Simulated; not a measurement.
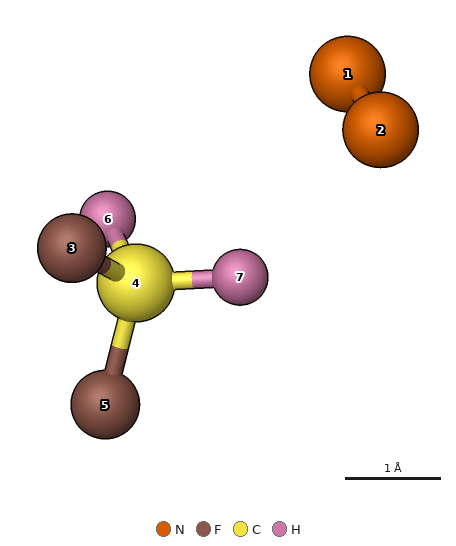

**Figure 1.** The starting structure (ball-and-stick view, seen at a tilt; atoms are numbered from 1 in the order of the input). Bond lengths as drawn: C–F 1.36 Å, C–H 1.11 to 1.12 Å and N–N 1.11 Å.

CH2F2N2: geometry relaxation (part 1 of 2)

CH2F2N2, computed with RKS PBE0-D4/def2-TZVP.

Figures and captions count atoms from 1; the log counts them from 0 in places.

### The program's output
```
Functional definition: PBE0
  name "PBE0"
  cite "Adamo & Barone, J. Chem. Phys. 110, 6158 (1999) doi:10.1063/1.478522"
  cite "Perdew, Burke & Ernzerhof, Phys. Rev. Lett. 77, 3865 (1996) doi:10.1103/PhysRevLett.77.3865"
  parent pbe
  parameter a = 0.25
  parameter kappa = 0.804
  parameter beta = 0.06672455060314922
  exchange = (1 - a)*pbe_x(kappa = kappa, mu = beta*pi^2/3) + a*exact_x
  correlation = pbe_c(beta = beta)
890 factors; their error is unknown
mean field evaluation 1: about -9475.7399 eV, gradient 3.5e1 eV
mean field evaluation 2: about -9475.9628 eV, gradient 3.5e1 eV
mean field evaluation 4: about -9477.6512 eV, gradient 1.4e0 eV
mean field evaluation 8: about -9477.6850 eV, gradient 4.1e-1 eV
mean field evaluation 16: about -9477.6852 eV, gradient 3.7e-5 eV
mean field -9477.68521021 eV, -348.2985072694 hartree, gradient 3.7e-5 eV, S^2 0.000000; 0 other end points of the search recorded, 0 dependent functions left out
the calculation of the forces begins
reference -9477.68523299 eV, -348.2985081065 hartree; 20, 20 occupied and 147, 147 virtual orbitals, 890 factors
relax step   1: F+E_penalty+E_count = -9477.74032583 eV  Δ(F+E_penalty+E_count) = +0.000e0 eV  max|allowed force component| = 2.963e0 eV/Å  Δτ_max = 0.0000 Å  (28 SCF iters, accepted)
these checks for a lower state are left out or cut short: starts, cluster_reference, orbital_swaps, neighbouring_geometries, increment
890 factors; their error is unknown
mean field -9477.74963757 eV, -348.3008749314 hartree, gradient 9.9e-6 eV, S^2 0.000000; 0 other end points of the search recorded, 0 dependent functions left out
the calculation of the forces begins
reference -9477.74966052 eV, -348.3008757748 hartree; 20, 20 occupied and 147, 147 virtual orbitals, 890 factors
relax step   2: F+E_penalty+E_count = -9477.80142051 eV  Δ(F+E_penalty+E_count) = -6.109e-2 eV  max|allowed force component| = 1.855e-1 eV/Å  Δτ_max = 0.1949 Å  (31 SCF iters, accepted)
[... from here on the SCF iterations and repeated set-up lines of each step are left out, up to the last step ...]
relax step   3: F+E_penalty+E_count = -9477.74790051 eV  Δ(F+E_penalty+E_count) = +5.352e-2 eV  max|allowed force component| = 3.274e0 eV/Å  Δτ_max = 0.1505 Å  (35 SCF iters, rejected (line search))
relax step   4: F+E_penalty+E_count = -9477.80392750 eV  Δ(F+E_penalty+E_count) = -2.507e-3 eV  max|allowed force component| = 9.651e-2 eV/Å  Δτ_max = 0.0628 Å  (30 SCF iters, accepted)
relax step   5: F+E_penalty+E_count = -9477.79241277 eV  Δ(F+E_penalty+E_count) = +1.151e-2 eV  max|allowed force component| = 1.597e0 eV/Å  Δτ_max = 0.0976 Å  (36 SCF iters, rejected (line search))
relax step   6: F+E_penalty+E_count = -9477.80442967 eV  Δ(F+E_penalty+E_count) = -5.022e-4 eV  max|allowed force component| = 1.150e-1 eV/Å  Δτ_max = 0.0198 Å  (31 SCF iters, accepted)
relax step   7: F+E_penalty+E_count = -9477.80498715 eV  Δ(F+E_penalty+E_count) = -5.575e-4 eV  max|allowed force component| = 7.161e-2 eV/Å  Δτ_max = 0.0247 Å  (31 SCF iters, accepted)
relax step   8: F+E_penalty+E_count = -9477.79989946 eV  Δ(F+E_penalty+E_count) = +5.088e-3 eV  max|allowed force component| = 1.132e0 eV/Å  Δτ_max = 0.0732 Å  (36 SCF iters, rejected (line search))
relax step   9: F+E_penalty+E_count = -9477.80578366 eV  Δ(F+E_penalty+E_count) = -7.965e-4 eV  max|allowed force component| = 7.280e-2 eV/Å  Δτ_max = 0.0366 Å  (31 SCF iters, accepted)
relax step  10: F+E_penalty+E_count = -9477.80661631 eV  Δ(F+E_penalty+E_count) = -8.326e-4 eV  max|allowed force component| = 1.270e-1 eV/Å  Δτ_max = 0.0375 Å  (32 SCF iters, accepted)
relax step  11: F+E_penalty+E_count = -9477.80788179 eV  Δ(F+E_penalty+E_count) = -1.265e-3 eV  max|allowed force component| = 8.337e-2 eV/Å  Δτ_max = 0.0562 Å  (29 SCF iters, accepted)
relax step  12: F+E_penalty+E_count = -9477.80797081 eV  Δ(F+E_penalty+E_count) = -8.902e-5 eV  max|allowed force component| = 1.120e-1 eV/Å  Δτ_max = 0.0061 Å  (33 SCF iters, accepted)
relax step  13: F+E_penalty+E_count = -9477.80952693 eV  Δ(F+E_penalty+E_count) = -1.556e-3 eV  max|allowed force component| = 3.224e-1 eV/Å  Δτ_max = 0.0989 Å  (35 SCF iters, accepted)
relax step  14: F+E_penalty+E_count = -9477.78326687 eV  Δ(F+E_penalty+E_count) = +2.626e-2 eV  max|allowed force component| = 2.577e0 eV/Å  Δτ_max = 0.1093 Å  (36 SCF iters, rejected (line search))
relax step  15: F+E_penalty+E_count = -9477.81063821 eV  Δ(F+E_penalty+E_count) = -1.111e-3 eV  max|allowed force component| = 5.058e-2 eV/Å  Δτ_max = 0.0513 Å  (31 SCF iters, accepted)
relax step  16: F+E_penalty+E_count = -9477.81092642 eV  Δ(F+E_penalty+E_count) = -2.882e-4 eV  max|allowed force component| = 1.602e-1 eV/Å  Δτ_max = 0.0174 Å  (32 SCF iters, accepted)
relax step  17: F+E_penalty+E_count = -9477.73517107 eV  Δ(F+E_penalty+E_count) = +7.576e-2 eV  max|allowed force component| = 4.337e0 eV/Å  Δτ_max = 0.1389 Å  (34 SCF iters, rejected (line search))
relax step  18: F+E_penalty+E_count = -9477.81196584 eV  Δ(F+E_penalty+E_count) = -1.039e-3 eV  max|allowed force component| = 1.054e-2 eV/Å  Δτ_max = 0.0560 Å  (31 SCF iters, accepted)
relax step  19: F+E_penalty+E_count = -9477.81203346 eV  Δ(F+E_penalty+E_count) = -6.761e-5 eV  max|allowed force component| = 1.547e-2 eV/Å  Δτ_max = 0.0040 Å  (32 SCF iters, accepted)
relax step  20: F+E_penalty+E_count = -9477.78531427 eV  Δ(F+E_penalty+E_count) = +2.672e-2 eV  max|allowed force component| = 2.703e0 eV/Å  Δτ_max = 0.1037 Å  (36 SCF iters, rejected (line search))
relax step  21: F+E_penalty+E_count = -9477.81298614 eV  Δ(F+E_penalty+E_count) = -9.527e-4 eV  max|allowed force component| = 9.732e-2 eV/Å  Δτ_max = 0.0517 Å  (29 SCF iters, accepted)
relax step  22: F+E_penalty+E_count = -9477.81305034 eV  Δ(F+E_penalty+E_count) = -6.420e-5 eV  max|allowed force component| = 7.978e-2 eV/Å  Δτ_max = 0.0043 Å  (32 SCF iters, accepted)
relax step  23: F+E_penalty+E_count = -9477.80016166 eV  Δ(F+E_penalty+E_count) = +1.289e-2 eV  max|allowed force component| = 1.956e0 eV/Å  Δτ_max = 0.0780 Å  (36 SCF iters, rejected (line search))
relax step  24: F+E_penalty+E_count = -9477.81367169 eV  Δ(F+E_penalty+E_count) = -6.214e-4 eV  max|allowed force component| = 3.180e-2 eV/Å  Δτ_max = 0.0390 Å  (31 SCF iters, accepted)
relax step  25: F+E_penalty+E_count = -9477.81418613 eV  Δ(F+E_penalty+E_count) = -5.144e-4 eV  max|allowed force component| = 5.515e-2 eV/Å  Δτ_max = 0.0400 Å  (30 SCF iters, accepted)
relax step  26: F+E_penalty+E_count = -9477.81156988 eV  Δ(F+E_penalty+E_count) = +2.616e-3 eV  max|allowed force component| = 9.550e-1 eV/Å  Δτ_max = 0.0577 Å  (29 SCF iters, rejected (line search))
relax step  27: F+E_penalty+E_count = -9477.81444162 eV  Δ(F+E_penalty+E_count) = -2.555e-4 eV  max|allowed force component| = 2.070e-2 eV/Å  Δτ_max = 0.0270 Å  (30 SCF iters, accepted)
relax step  28: F+E_penalty+E_count = -9477.81455228 eV  Δ(F+E_penalty+E_count) = -1.107e-4 eV  max|allowed force component| = 1.803e-1 eV/Å  Δτ_max = 0.0294 Å  (30 SCF iters, accepted)
relax step  29: F+E_penalty+E_count = -9477.81462350 eV  Δ(F+E_penalty+E_count) = -7.122e-5 eV  max|allowed force component| = 2.486e-1 eV/Å  Δτ_max = 0.0347 Å  (31 SCF iters, accepted)
relax step  30: F+E_penalty+E_count = -9477.81486709 eV  Δ(F+E_penalty+E_count) = -2.436e-4 eV  max|allowed force component| = 1.318e-3 eV/Å  Δτ_max = 0.0089 Å  (31 SCF iters, accepted)
relax step  31: F+E_penalty+E_count = -9477.81490126 eV  Δ(F+E_penalty+E_count) = -3.417e-5 eV  max|allowed force component| = 8.263e-3 eV/Å  Δτ_max = 0.0088 Å  (31 SCF iters, accepted)
relax step  32: F+E_penalty+E_count = -9477.81457788 eV  Δ(F+E_penalty+E_count) = +3.234e-4 eV  max|allowed force component| = 3.436e-1 eV/Å  Δτ_max = 0.0433 Å  (31 SCF iters, rejected (line search))
relax step  33: F+E_penalty+E_count = -9477.81490303 eV  Δ(F+E_penalty+E_count) = -1.771e-6 eV  max|allowed force component| = 7.367e-3 eV/Å  Δτ_max = 0.0007 Å  (33 SCF iters, accepted)
relax step  34: F+E_penalty+E_count = -9477.81464192 eV  Δ(F+E_penalty+E_count) = +2.611e-4 eV  max|allowed force component| = 3.181e-1 eV/Å  Δτ_max = 0.0420 Å  (31 SCF iters, rejected (line search))
relax step  35: F+E_penalty+E_count = -9477.81495930 eV  Δ(F+E_penalty+E_count) = -5.627e-5 eV  max|allowed force component| = 5.217e-2 eV/Å  Δτ_max = 0.0205 Å  (30 SCF iters, accepted)
relax step  36: F+E_penalty+E_count = -9477.81497981 eV  Δ(F+E_penalty+E_count) = -2.051e-5 eV  max|allowed force component| = 7.641e-2 eV/Å  Δτ_max = 0.0138 Å  (32 SCF iters, accepted)
relax step  37: F+E_penalty+E_count = -9477.81500985 eV  Δ(F+E_penalty+E_count) = -3.004e-5 eV  max|allowed force component| = 4.415e-2 eV/Å  Δτ_max = 0.0064 Å  (33 SCF iters, accepted)
relax step  38: F+E_penalty+E_count = -9477.81508971 eV  Δ(F+E_penalty+E_count) = -7.987e-5 eV  max|allowed force component| = 4.907e-2 eV/Å  Δτ_max = 0.0517 Å  (30 SCF iters, accepted)
relax step  39: F+E_penalty+E_count = -9477.81515667 eV  Δ(F+E_penalty+E_count) = -6.695e-5 eV  max|allowed force component| = 3.826e-2 eV/Å  Δτ_max = 0.0125 Å  (31 SCF iters, accepted)
relax step  40: F+E_penalty+E_count = -9477.81521277 eV  Δ(F+E_penalty+E_count) = -5.610e-5 eV  max|allowed force component| = 1.111e-1 eV/Å  Δτ_max = 0.0226 Å  (30 SCF iters, accepted)
relax step  41: F+E_penalty+E_count = -9477.81528802 eV  Δ(F+E_penalty+E_count) = -7.525e-5 eV  max|allowed force component| = 8.553e-2 eV/Å  Δτ_max = 0.0117 Å  (32 SCF iters, accepted)
relax step  42: F+E_penalty+E_count = -9477.81501047 eV  Δ(F+E_penalty+E_count) = +2.775e-4 eV  max|allowed force component| = 1.751e-1 eV/Å  Δτ_max = 0.0987 Å  (30 SCF iters, rejected (line search))
relax step  43: F+E_penalty+E_count = -9477.81555269 eV  Δ(F+E_penalty+E_count) = -2.647e-4 eV  max|allowed force component| = 2.075e-2 eV/Å  Δτ_max = 0.0481 Å  (30 SCF iters, accepted)
relax step  44: F+E_penalty+E_count = -9477.81501072 eV  Δ(F+E_penalty+E_count) = +5.420e-4 eV  max|allowed force component| = 2.000e-1 eV/Å  Δτ_max = 0.0968 Å  (29 SCF iters, rejected (line search))
relax step  45: F+E_penalty+E_count = -9477.81573769 eV  Δ(F+E_penalty+E_count) = -1.850e-4 eV  max|allowed force component| = 3.367e-2 eV/Å  Δτ_max = 0.0348 Å  (30 SCF iters, accepted)
relax step  46: F+E_penalty+E_count = -9477.81595749 eV  Δ(F+E_penalty+E_count) = -2.198e-4 eV  max|allowed force component| = 5.591e-2 eV/Å  Δτ_max = 0.0488 Å  (31 SCF iters, accepted)
relax step  47: F+E_penalty+E_count = -9477.81609162 eV  Δ(F+E_penalty+E_count) = -1.341e-4 eV  max|allowed force component| = 8.350e-2 eV/Å  Δτ_max = 0.0331 Å  (31 SCF iters, accepted)
relax step  48: F+E_penalty+E_count = -9477.81635601 eV  Δ(F+E_penalty+E_count) = -2.644e-4 eV  max|allowed force component| = 8.395e-2 eV/Å  Δτ_max = 0.0337 Å  (31 SCF iters, accepted)
relax step  49: F+E_penalty+E_count = -9477.81668571 eV  Δ(F+E_penalty+E_count) = -3.297e-4 eV  max|allowed force component| = 1.490e-1 eV/Å  Δτ_max = 0.0784 Å  (31 SCF iters, accepted)
relax step  50: F+E_penalty+E_count = -9477.81719591 eV  Δ(F+E_penalty+E_count) = -5.102e-4 eV  max|allowed force component| = 1.114e-1 eV/Å  Δτ_max = 0.0243 Å  (31 SCF iters, accepted)
relax step  51: F+E_penalty+E_count = -9477.81813020 eV  Δ(F+E_penalty+E_count) = -9.343e-4 eV  max|allowed force component| = 1.014e-1 eV/Å  Δτ_max = 0.0827 Å  (30 SCF iters, accepted)
relax step  52: F+E_penalty+E_count = -9477.81391113 eV  Δ(F+E_penalty+E_count) = +4.219e-3 eV  max|allowed force component| = 5.374e-1 eV/Å  Δτ_max = 0.1574 Å  (37 SCF iters, rejected (line search))
relax step  53: F+E_penalty+E_count = -9477.81903714 eV  Δ(F+E_penalty+E_count) = -9.069e-4 eV  max|allowed force component| = 1.690e-2 eV/Å  Δτ_max = 0.0461 Å  (31 SCF iters, accepted)
relax step  54: F+E_penalty+E_count = -9477.81931138 eV  Δ(F+E_penalty+E_count) = -2.742e-4 eV  max|allowed force component| = 4.668e-1 eV/Å  Δτ_max = 0.0976 Å  (29 SCF iters, accepted)
relax step  55: F+E_penalty+E_count = -9477.82068552 eV  Δ(F+E_penalty+E_count) = -1.374e-3 eV  max|allowed force component| = 9.977e-2 eV/Å  Δτ_max = 0.0293 Å  (31 SCF iters, accepted)
relax step  56: F+E_penalty+E_count = -9477.82139890 eV  Δ(F+E_penalty+E_count) = -7.134e-4 eV  max|allowed force component| = 1.290e-1 eV/Å  Δτ_max = 0.0833 Å  (31 SCF iters, accepted)
relax step  57: F+E_penalty+E_count = -9477.82099550 eV  Δ(F+E_penalty+E_count) = +4.034e-4 eV  max|allowed force component| = 5.719e-1 eV/Å  Δτ_max = 0.0626 Å  (30 SCF iters, rejected (line search))
relax step  58: F+E_penalty+E_count = -9477.82222356 eV  Δ(F+E_penalty+E_count) = -8.247e-4 eV  max|allowed force component| = 4.280e-2 eV/Å  Δτ_max = 0.0313 Å  (31 SCF iters, accepted)
relax step  59: F+E_penalty+E_count = -9477.81318963 eV  Δ(F+E_penalty+E_count) = +9.034e-3 eV  max|allowed force component| = 1.464e0 eV/Å  Δτ_max = 0.0952 Å  (36 SCF iters, rejected (line search))
relax step  60: F+E_penalty+E_count = -9477.82242644 eV  Δ(F+E_penalty+E_count) = -2.029e-4 eV  max|allowed force component| = 2.741e-2 eV/Å  Δτ_max = 0.0139 Å  (31 SCF iters, accepted)
relax step  61: F+E_penalty+E_count = -9477.82230941 eV  Δ(F+E_penalty+E_count) = +1.170e-4 eV  max|allowed force component| = 4.049e-1 eV/Å  Δτ_max = 0.0488 Å  (31 SCF iters, rejected (line search))
relax step  62: F+E_penalty+E_count = -9477.82276043 eV  Δ(F+E_penalty+E_count) = -3.340e-4 eV  max|allowed force component| = 6.018e-2 eV/Å  Δτ_max = 0.0241 Å  (31 SCF iters, accepted)
relax step  63: F+E_penalty+E_count = -9477.82304540 eV  Δ(F+E_penalty+E_count) = -2.850e-4 eV  max|allowed force component| = 8.893e-2 eV/Å  Δτ_max = 0.0244 Å  (31 SCF iters, accepted)
relax step  64: F+E_penalty+E_count = -9477.82339887 eV  Δ(F+E_penalty+E_count) = -3.535e-4 eV  max|allowed force component| = 1.217e-1 eV/Å  Δτ_max = 0.0366 Å  (31 SCF iters, accepted)
relax step  65: F+E_penalty+E_count = -9477.82358425 eV  Δ(F+E_penalty+E_count) = -1.854e-4 eV  max|allowed force component| = 2.809e-1 eV/Å  Δτ_max = 0.0549 Å  (31 SCF iters, accepted)
relax step  66: F+E_penalty+E_count = -9477.82359693 eV  Δ(F+E_penalty+E_count) = -1.267e-5 eV  max|allowed force component| = 2.290e-1 eV/Å  Δτ_max = 0.0373 Å  (32 SCF iters, accepted)
relax step  67: F+E_penalty+E_count = -9477.82407662 eV  Δ(F+E_penalty+E_count) = -4.797e-4 eV  max|allowed force component| = 7.268e-3 eV/Å  Δτ_max = 0.0213 Å  (31 SCF iters, accepted)
relax step  68: F+E_penalty+E_count = -9477.82420574 eV  Δ(F+E_penalty+E_count) = -1.291e-4 eV  max|allowed force component| = 1.863e-2 eV/Å  Δτ_max = 0.0311 Å  (32 SCF iters, accepted)
relax step  69: F+E_penalty+E_count = -9477.82429160 eV  Δ(F+E_penalty+E_count) = -8.586e-5 eV  max|allowed force component| = 4.231e-2 eV/Å  Δτ_max = 0.0161 Å  (31 SCF iters, accepted)
relax step  70: F+E_penalty+E_count = -9477.82413885 eV  Δ(F+E_penalty+E_count) = +1.528e-4 eV  max|allowed force component| = 2.150e-1 eV/Å  Δτ_max = 0.0386 Å  (32 SCF iters, rejected (line search))
relax step  71: F+E_penalty+E_count = -9477.82435639 eV  Δ(F+E_penalty+E_count) = -6.479e-5 eV  max|allowed force component| = 1.318e-3 eV/Å  Δτ_max = 0.0127 Å  (32 SCF iters, accepted)
relax step  72: F+E_penalty+E_count = -9477.82437946 eV  Δ(F+E_penalty+E_count) = -2.307e-5 eV  max|allowed force component| = 9.059e-2 eV/Å  Δτ_max = 0.0306 Å  (31 SCF iters, accepted)
relax step  73: F+E_penalty+E_count = -9477.82441976 eV  Δ(F+E_penalty+E_count) = -4.030e-5 eV  max|allowed force component| = 1.868e-2 eV/Å  Δτ_max = 0.0064 Å  (31 SCF iters, accepted)
relax step  74: F+E_penalty+E_count = -9477.82442637 eV  Δ(F+E_penalty+E_count) = -6.614e-6 eV  max|allowed force component| = 7.081e-3 eV/Å  Δτ_max = 0.0051 Å  (33 SCF iters, accepted)
relax step  75: F+E_penalty+E_count = -9477.82442992 eV  Δ(F+E_penalty+E_count) = -3.547e-6 eV  max|allowed force component| = 5.717e-3 eV/Å  Δτ_max = 0.0049 Å  (33 SCF iters, accepted)
relax step  76: F+E_penalty+E_count = -9477.82443119 eV  Δ(F+E_penalty+E_count) = -1.268e-6 eV  max|allowed force component| = 5.747e-3 eV/Å  Δτ_max = 0.0035 Å  (32 SCF iters, accepted)
these checks for a lower state are left out or cut short: starts, cluster_reference, orbital_swaps, neighbouring_geometries, increment
890 factors; their error is unknown
mean field -9477.76792594 eV, -348.3015470165 hartree, gradient 2.6e-5 eV, S^2 0.000000; 0 other end points of the search recorded, 0 dependent functions left out
the calculation of the forces begins
reference -9477.76794925 eV, -348.3015478729 hartree; 20, 20 occupied and 147, 147 virtual orbitals, 890 factors
relax step  77: F+E_penalty+E_count = -9477.82443164 eV  Δ(F+E_penalty+E_count) = -4.526e-7 eV  max|allowed force component| = 1.877e-3 eV/Å  Δτ_max = 0.0020 Å  (34 SCF iters, accepted)
890 factors; their error is unknown
mean field evaluation 576: about -9477.7679 eV, gradient 7.1e-3 eV
```

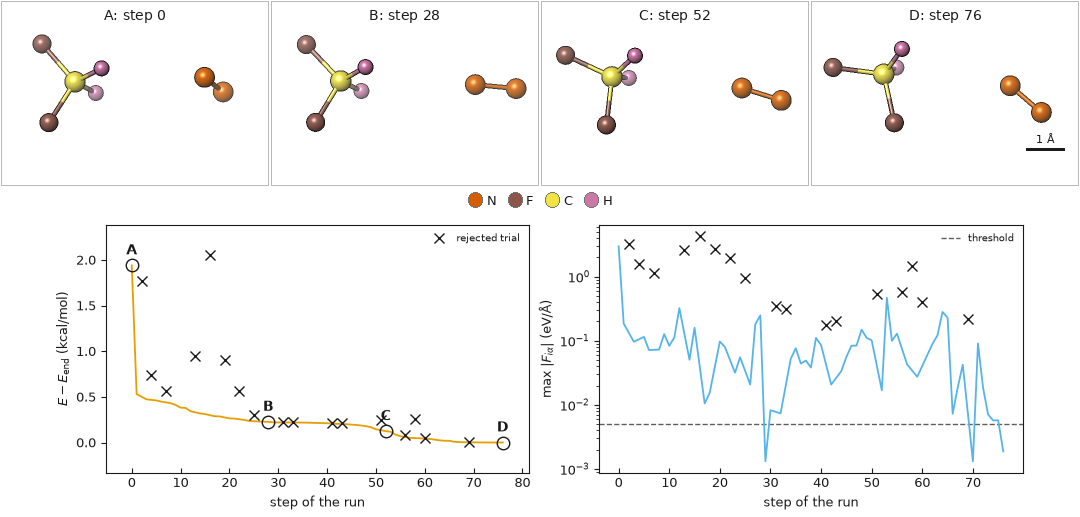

**Figure 2.** Frames of the relaxation (ball-and-stick view, seen at a tilt) above the curves, on which the letters mark them (the first geometry is step 0 here and step 1 in the log).

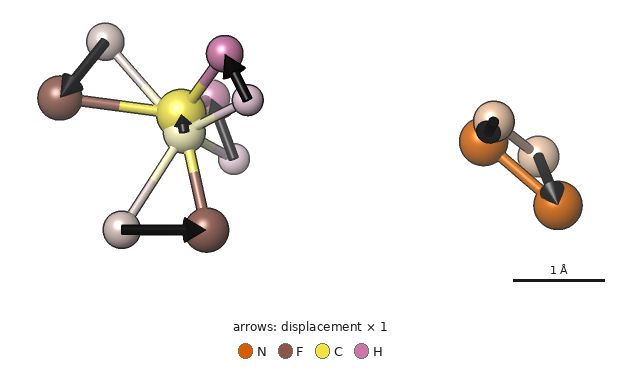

**Figure 3.** Start (faint) and end (solid) with the displacements as black arrows, at true length (ball-and-stick view, seen at a tilt). The two geometries are laid on each other by the best rigid fit. The largest move after the best rigid fit is that of F5, 0.95 Å. By element the largest moves are F 0.95 Å, N 0.83 Å, H 0.73 Å, C 0.21 Å. Among the contacts that change: C4–H6 1.116 → 1.093 Å, N1–N2 1.112 → 1.089 Å, C4–H7 1.115 → 1.093 Å, C4–F5 1.360 → 1.352 Å. The energy falls by 1.94 kcal/mol in 76 geometry steps. Largest force component: 3 eV/Å at the start, 0.0019 eV/Å at the end. The line search rejected the trial steps at points 2, 4, 7, 13, 16, 19, 22, 25 and more (counted from 0) and went back. (Atoms are counted from 1 in the order of the input.)

```
mean field -9477.76792594 eV, -348.3015470165 hartree, gradient 2.6e-5 eV, S^2 0.000000; 1 other end points of the search recorded, 0 dependent functions left out
the calculation of the forces begins
reference -9477.76794925 eV, -348.3015478729 hartree; 20, 20 occupied and 147, 147 virtual orbitals, 890 factors
Total energy: -9477.82445494 eV, -348.3036244189 hartree
Atom 0 at    -0.304644    -0.715279    -3.124269 Å, force     0.000180     0.001614     0.001875 eV/Å
Atom 1 at    -0.226423    -0.009197    -2.298558 Å, force    -0.000193    -0.001633    -0.001877 eV/Å
Atom 2 at     0.231627     0.342847     2.373510 Å, force     0.000018     0.000036     0.000195 eV/Å
Atom 3 at     0.101078     0.200650     1.035801 Å, force    -0.000065    -0.000283    -0.000280 eV/Å
Atom 4 at     0.080656    -1.119858     0.744185 Å, force     0.000027     0.000099     0.000033 eV/Å
Atom 5 at    -0.847675     0.644765     0.723690 Å, force    -0.000076     0.000093     0.000024 eV/Å
Atom 6 at     0.965380     0.656072     0.545541 Å, force     0.000110     0.000075     0.000030 eV/Å
Dipole moment:    -0.028452     0.279806    -0.271786 e Å
```

The PBE0-D4/def2-TZVP relaxation behind this (7 atoms in its input) needed 58 s of wall time on 4 threads of Intel Xeon Platinum 8559C. Launch command: `dft run in.yaml --threads 4 --pin off --events-out ev --progress --plain --max-ram 9574MiB`. The host was shared, so the time is rough. The program was a development build.
